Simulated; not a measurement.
# MnO: exchange against distance

Manganosite (MnO), cubic, space group Fm3̄m (No. 225), a = 4.446 Å. The couplings belong to the antiferromagnetic state, calculated with the PBEsol+U functional (a plane-wave cutoff of 420 eV and 10 × 10 × 5 k-points for the magnetic cell of 4 atoms), with U = 3.2 eV on Mn d; the moments are 4.20 μB on Mn, counted near the atoms alone. They come from small turns of the moments, whose directions were held while everything else could respond. J is defined by E = −Σ J(ij) e(i)·e(j), with unit vectors along the moments and each pair counted twice, so positive values favour parallel moments.

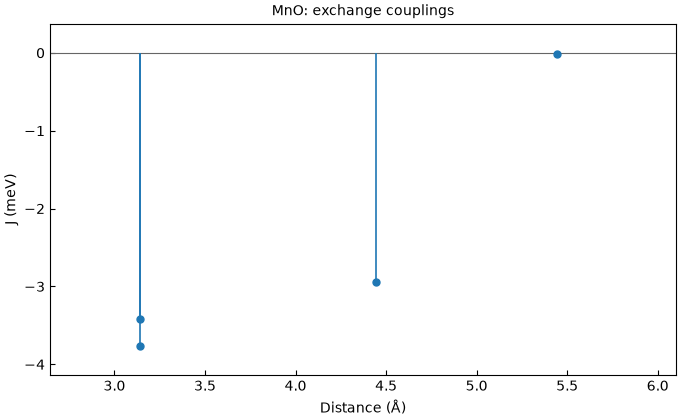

The strongest couplings join Mn–Mn pairs 3.14 Å apart (12 neighbours); they aren't all alike and run from −3.76 to −3.42 meV. The next strongest, −2.95 meV at 4.45 Å, favours antiparallel moments. No pair farther apart than 4.45 Å has more than a tenth of the largest coupling (pairs were taken out to 10.0 Å). Not all pairs are satisfied: 35 % of the summed |J| works against the order that the crystal takes in this run. As a check, the couplings were set against total energies of other collinear orders: the costlier of the two lies 84.0 meV a magnetic atom above this state in self-consistent runs, and 82.2 meV by the couplings. The measured Néel temperature is about 118 K (arXiv:1410.6377).

Run times and hardware (PBEsol+U, spin-polarised, MnO, cutoff 420 eV), all on 2 threads of Arm Neoverse V2, shared host:

| run | atoms | k-mesh | wall time |
| --- | --- | --- | --- |
| SCF | 2 | 10×10×10 | 1.7 s |
| SCF | 4 | 10×5×10 | 2.6 s |
| SCF, exchange couplings and bands, from a saved state | 4 | 10×10×5 | 23 min |

Each time is that of one step. Some steps read the files of earlier runs, which need not all be listed here.
